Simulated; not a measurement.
# CaWO₄: crystal structure

CaWO₄ in the tetragonal space group I4₁/a; a = 5.223 Å and c = 11.253 Å. The picture shows the structure after relaxing cell and atoms with PBEsol.

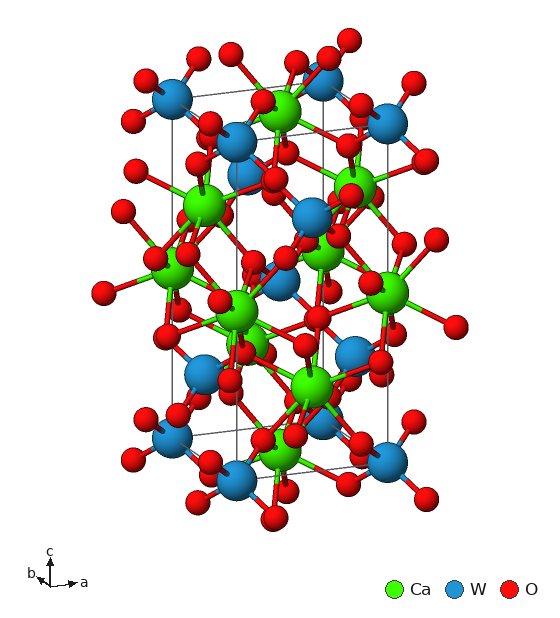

The frame is the conventional cell. Atoms beyond the cell are drawn where they complete the neighbours of those inside.

**How many O atoms surround each Ca, and how far away?** Eight O, 2.42–2.45 Å away.

**By how many O atoms is W surrounded, and in which shape?** Four O, at the corners of a tetrahedron, 1.79 Å away.

**And seen from O: to which atoms is it bound?** To two Ca and one W.

The run (cell relaxation, PBEsol, CaWO4, 12 atoms, k-mesh 6×6×7, cutoff 420 eV) took 81 s on 4 threads of Arm Neoverse V2, shared host.
